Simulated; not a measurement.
# Locating the muon in NaF

Positive muons stop in NaF. The zero-field polarisation below is simulated for a site relaxed by PBE, from the dipoles of the nearest spin-1/2 nuclei alone.

Zero field, powder, muon with the nuclei of the cluster table alone, static positions. Table of muon polarisation, P(t) by time:

| time (μs) | muon polarisation, P(t) |
| --- | --- |
| 0 | 1.000 |
| 1 | 0.153 |
| 2 | 0.713 |
| 3 | 0.347 |
| 4 | 0.356 |
| 5 | 0.701 |
| 6 | 0.342 |
| 7 | 0.744 |
| 8 | 0.355 |
| 9 | 0.522 |
| 10 | 0.336 |
| 11 | 0.617 |
| 12 | 0.362 |
| 13 | 0.786 |
| 14 | 0.320 |
| 15 | 0.542 |

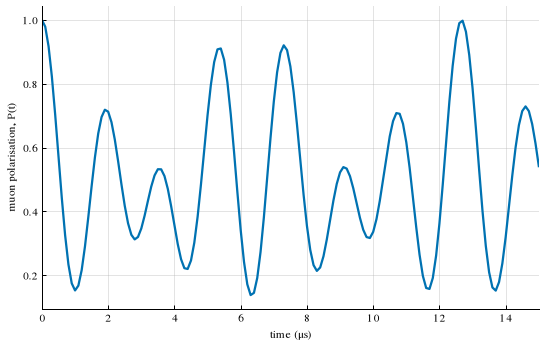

Muon polarisation, P(t) against time.

**Question.** Which nuclei are coupled to the muon, and how far away are they?

The cluster is ¹⁹F at 1.16 Å and ¹⁹F at 1.16 Å. The muon's nearest atoms: F 1.16 Å, F 1.16 Å, Na 1.98 Å, Na 1.98 Å. Other geometries may fit nearly as well.

Wall times in the study that this comes from, which may hold more runs than are used here (relaxation of atoms and fields at the nuclei, Na8HF8, 17 atoms, k-mesh 2×2×2, cutoff 420 eV), all on 4 threads of Arm Neoverse V1, shared host:

| level | charge | runs | wall time |
| --- | --- | --- | --- |
| PBE | +1 | 2 | 13 to 22 s each |
| PBE, spin-polarised | 0 | 2 | 17 s each |

[Hosts, paths, dates, database ids (printed as entryN), source tags and the programs' standing remarks are cut or masked in the printed files.]
